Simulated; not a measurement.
# Fe₃Si: crystal structure

Gupeiite (Fe₃Si), cubic, space group Fm3̄m (No. 225), a = 5.529 Å. The picture shows the structure after relaxing cell and atoms with PBEsol.

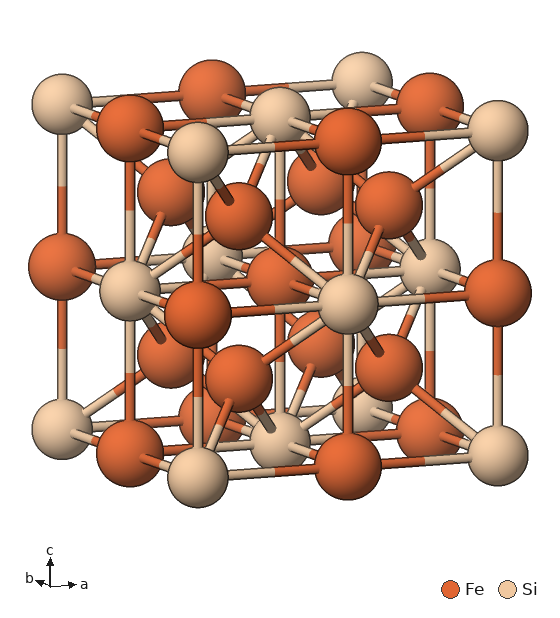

The picture shows more atoms than one cell owns: a corner is shared by eight cells, an edge by four and a face by two. That gives:

| element | place | drawn | share of each | atoms |
| --- | --- | --- | --- | --- |
| Fe | on an edge | 12 | 1/4 | 3 |
| Fe | inside | 9 | 1 | 9 |
| Si | at a corner | 8 | 1/8 | 1 |
| Si | on a face | 6 | 1/2 | 3 |

So the cell holds 12 Fe and 4 Si, which is four formula units of Fe₃Si.

Its volume is 169.00 Å³ and the atoms in it weigh 782.48 u, so the density is 782.48 × 1.6605 / 169.00 = 7.69 g/cm³.

Measured cost: 22 s on 4 threads of Intel Xeon 6975P-C (Granite Rapids), shared host (cell relaxation, PBEsol, spin-polarised, Fe3Si, 4 atoms, k-mesh 12×12×12, cutoff 420 eV).
